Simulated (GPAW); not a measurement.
# Near-edge structure at the Se K edge of Cu2Se (Fm-3m), part 3 of 3

Aim: the near-edge shape at the Se K edge of Cu2Se (Fm-3m), and what the core hole does to it.

GPAW 26.7.0; X-ray absorption from dipole matrix elements to empty bands, plane-wave PAW LDA.

So far. Step 5 (Spectrum with XCH, Se atom 1): Main maxima below 30 eV (height): 3.8 eV (2.03), 13.4 eV (0.96) and 23.6 eV (0.86).  Step 6 (Spectrum with HCH, Se atom 1): The scaled spectrum changes by 18 % r.m.s. A shift of +0.8 eV leaves 5 %. The highest intensity below 24 eV goes from 3.8 eV (2.03) to 4.6 eV (1.95).

## 8. Spectrum with XCH, Se atom 1

A smaller cell brings the holes closer; here they are 4.1 Å apart.

Changed against the first core-hole run: supercell atoms from 18 to 3; the field's mesh follows (4×4×4 to 7×7×7).

xas.py

```python
import numpy as np
from ase import Atoms
from ase.parallel import parprint, paropen
from gpaw import GPAW, PW, FermiDirac, Mixer, MixerDif, setup_paths
from gpaw.test import gen
setup_paths.insert(0, '.')
gen('Se', name='fch1s', xcname='LDA', corehole=(1, 0, 1), write_xml=True)
from gpaw.mpi import world
world.barrier()

atoms = Atoms('SeCu2',
    cell=[[0, 2.901009, 2.901009],
     [2.901009, 0, 2.901009],
     [2.901009, 2.901009, 0]],
    scaled_positions=[[0, 0, 0],
     [0.25, 0.25, 0.25],
     [0.75, 0.75, 0.75]],
    pbc=True)
atoms.calc = calc = GPAW(legacy_gpaw=True, mode=PW(430), xc='LDA', setups={0: 'fch1s'},
    kpts={'size': (7, 7, 7), 'gamma': True}, occupations=FermiDirac(0.1),
    charge=-1, mixer=Mixer(0.1, 5, 50), maxiter=150,
    convergence={'density': 0.0001}, txt='scf.txt')
energy = atoms.get_potential_energy() + calc.get_reference_energy()
ef = calc.get_fermi_level()
out = dict(energy=energy, fermi=ef, forces=atoms.get_forces().tolist())
parprint(f'all-electron energy {energy:.4f} eV, Fermi level {ef:.4f} eV')
ev = np.array([[calc.get_eigenvalues(k, s) for k in range(len(calc.get_ibz_k_points()))] for s in range(calc.get_number_of_spins())])
out['homo'], out['lumo'], out['counts'] = ev[ev < ef].max(), ev[ev > ef].min(), sorted(set((ev < ef).sum((0, 2)).tolist()))
out['filled'] = (ev[:, 0] < ef).sum(1).tolist()

from ase.units import Ha
from gpaw.xas import dipole_matrix_elements
nb = int(calc.get_number_of_electrons() / 2) + 32
top = nb
nscf = calc.fixed_density(kpts={'size': (8, 8, 8), 'gamma': True},
    convergence={'eigenstates': 1.0}, txt='nscf.txt')
nscf.diagonalize_full_hamiltonian(nbands=nb)
cell = atoms.cell.array
ops = [cell.T @ U.T @ np.linalg.inv(cell.T) for U in nscf.wfs.kd.symmetry.op_scc]
E = np.arange(-6, 34, 0.1)
fwhm = np.interp(E, [4, 25], [2.33, 3.5])
Y, X, zero, highest = 0, 0, 1e9, 1e9
for spin in range(nscf.get_number_of_spins()):
    wfs = nscf.wfs
    A = dipole_matrix_elements(wfs.setups[0])
    eps = np.zeros((wfs.kd.nibzkpts, nb))
    d = np.zeros((3, A.shape[1], wfs.kd.nibzkpts, nb), complex)
    for kpt in wfs.kpt_u:
        if kpt.s == spin and 0 in kpt.P_ani:
            eps[kpt.k] = kpt.eps_n * Ha
            d[:, :, kpt.k] = (kpt.weight * wfs.nspins / 2) ** 0.5 * np.inner(A, kpt.P_ani[0])
    world.sum(eps)
    world.sum(d)
    T = np.einsum('amkn,bmkn->abkn', d, d.conj()).real
    T = sum(np.einsum('ai,ijkn,bj->abkn', R, T, R) for R in ops) / len(ops)
    empty = eps > ef
    zero, highest = min(zero, eps[empty].min()), min(highest, eps[:, top - 1].min())
    lines = [(eps, T, empty)] if spin == 0 else lines + [(eps, T, empty)]
for eps, T, empty in lines:
    f = np.einsum('aakn->akn', T).reshape(3, -1)
    x = eps.ravel() - zero
    w = np.interp(x, E, fwhm) / 2.35482
    g = np.exp(-0.5 * ((E[:, None] - x) / w) ** 2) / (w * (2 * np.pi) ** 0.5)
    Y = Y + (f * empty.ravel()) @ g.T
    X = X + (f * ~empty.ravel()) @ g.T
out.update(E=E.round(2).tolist(), xas=Y.tolist(), xes=X.tolist(), zero=zero, valid=highest - zero, nk=len(eps), nb=nb)
for i in range(0, len(E), 10):
    parprint(f'{E[i]:7.2f}', *(f'{v:10.3e}' for v in Y[:, i]))
import json
with paropen('out.json', 'w') as f:
    json.dump(out, f)
```

Command:

```console
> OMP_NUM_THREADS=1 mpirun -n 4 gpaw python xas.py
```

Numbers of over 12 decimals in the logs are rounded to 6 here.

The program printed:

```text
Input parameters:
  charge: -1
  convergence: {density: 0.0001}
  kpts: {gamma: True,
         size: (7, 7, 7)}
  maxiter: 150
  mixer: {backend: pulay,
          beta: 0.1,
          method: separate,
          nmaxold: 5,
          weight: 50}
  mode: {ecut: 430.0,
         name: pw}
  occupations: {fixmagmom: False,
                name: fermi-dirac,
                width: 0.1}
  setups: {0: fch1s}

Initialize ...

[...]
*p    :     0.350513
*d    :     0.000000
--------------------------------

Diagonalizing with gridspacing h=0.050

state   all-electron     PAW
-------------------------------
4s:      -1.105925    -1.106630
4p:      -0.649487    -0.650084
*d:                   -0.134651
*f:                   -0.017877
-------------------------------
all-electron energy -143260.2661 eV, Fermi level 8.2064 eV
[...]
32.00  8.751e-08  8.751e-08  8.751e-08
  33.00  8.465e-08  8.465e-08  8.465e-08
[key lines of the parts left out:]
Converged after 16 iterations.
Dipole moment: (0.000000, 0.000000, 0.000000) |e|*Ang
Free energy:    -22.098406
Fermi level: 8.20644
```

Wall time 22 s (4 MPI ranks of Arm Neoverse V2, shared host); peak memory 0.3 GiB; 88 s of CPU time.

These settings depart from the first run's and aren't meant as converged.

The scaled spectrum changes by 18 % r.m.s. A shift of -0.8 eV leaves 8 %. The highest intensity below 24 eV goes from 3.8 eV (2.03) to 3.0 eV (2.14).

```csv
E (eV),first run,this run
-2.0,0.01,0.02
-0.5,0.23,0.26
1.0,0.76,0.97
2.5,1.52,2.06
4.0,2.02,1.76
5.5,1.52,1.24
7.0,1.15,0.85
8.5,0.74,0.57
10.0,0.57,0.64
11.5,0.77,0.99
13.0,0.96,1.02
14.5,0.92,0.88
16.0,0.77,0.70
17.5,0.69,0.69
19.0,0.72,0.72
20.5,0.76,0.72
22.0,0.80,0.79
23.5,0.86,0.84
25.0,0.80,0.70
26.5,0.69,0.64
28.0,0.70,0.78
29.5,0.84,0.83
31.0,0.91,0.82
```

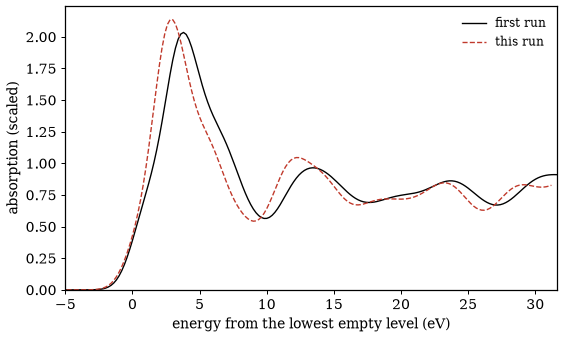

This run beside the first core-hole run.

## 9. With and without the hole

Both curves are counted from their own zero, so only the shift of weight within the empty states shows.

```csv
E (eV),no hole,XCH
-2.0,0.01,0.01
-1.0,0.06,0.11
0.0,0.24,0.39
1.0,0.51,0.76
2.0,0.72,1.21
3.0,1.06,1.82
4.0,1.61,2.02
5.0,1.82,1.69
6.0,1.76,1.38
7.0,1.57,1.15
8.0,1.31,0.87
9.0,1.00,0.64
10.0,0.75,0.57
11.0,0.62,0.67
12.0,0.73,0.85
13.0,0.93,0.96
14.0,0.99,0.95
15.0,0.94,0.88
16.0,0.89,0.77
17.0,0.80,0.70
18.0,0.70,0.69
19.0,0.68,0.72
20.0,0.72,0.75
21.0,0.74,0.77
22.0,0.75,0.80
23.0,0.77,0.85
24.0,0.83,0.86
25.0,0.85,0.80
26.0,0.78,0.72
27.0,0.66,0.67
28.0,0.62,0.70
29.0,0.69,0.79
30.0,0.79,0.87
31.0,0.83,0.91
```

With each curve scaled to its own mean, the area from −2 to 6 eV with the hole is 8.7 against 6.9, and the centre of weight from −1 to 20 eV moves by -0.6 eV: the hole pulls the absorber's empty states down.

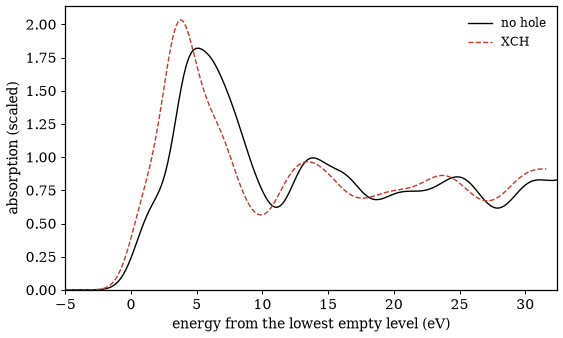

The Se K edge with and without the core hole, each from its own zero; the highest intensity below 24 eV lies at 3.8 eV with the hole.

## 10. Outcome

| Item | Value |
| --- | --- |
| absorber and edge | Se K, atom 1 of the ground-state input (counted from 1) |
| surroundings | 8 Cu at 2.51 Å (cubic, site symmetry m-3m) |
| highest intensity below 24 eV | 3.8 eV above the zero, height 2.03 |

What this shows: The Se K edge of atom 1, with 8 Cu at 2.51 Å (cubic, site symmetry m-3m), has its highest intensity of the first 24 eV at 3.8 eV above the zero, 2.0 times the mean level of the first 20 eV (Gaussian full width 2.33 eV up to 4 eV, rising linearly to 3.5 eV at 25 eV). With each curve scaled to its own mean, the area from −2 to 6 eV with the hole is 8.7 against 6.9, and the centre of weight from −1 to 20 eV moves by -0.6 eV: the hole pulls the absorber's empty states down. Changing the core hole from full to half alters the shape by 18 % r.m.s., a modest effect on the whole. A cell with holes 4.1 Å apart changes the curve by 18 % r.m.s. (8 % after the best shift). The script folds with a Gaussian, whereas the core hole's own line is a Lorentzian, so the onset is too steep and the first peak too high. The unit cell's mesh shows no gap over 0.35 eV. That is right for a metallic compound; for a small-gap or correlated insulator it would be the fault of the functional or of the assumed magnetic order, and the hole would be screened too well. The structure is a computed Materials Project entry and may be a hypothetical form.

[Banner, clock and machine lines of the logs are left out without a mark of their own.]

[Logs are printed without paths, hosts, clocks, repeated set-up lines and the standing remarks that a program may print on its own settings, such as how far it seeks lower states.]

[Hosts, paths, dates, database ids (printed as entryN), source tags and the programs' standing remarks are cut or masked in the printed files.]

[Lists of maxima count a maximum above −3 eV only where it reaches 4 % of the highest in the window and stands out from its surroundings by 2 % of it (1.5 % where it reaches 55 %); shoulders and weaker maxima are passed over, and of the rest the first, up to two pre-edge ones and the few strongest are named.]
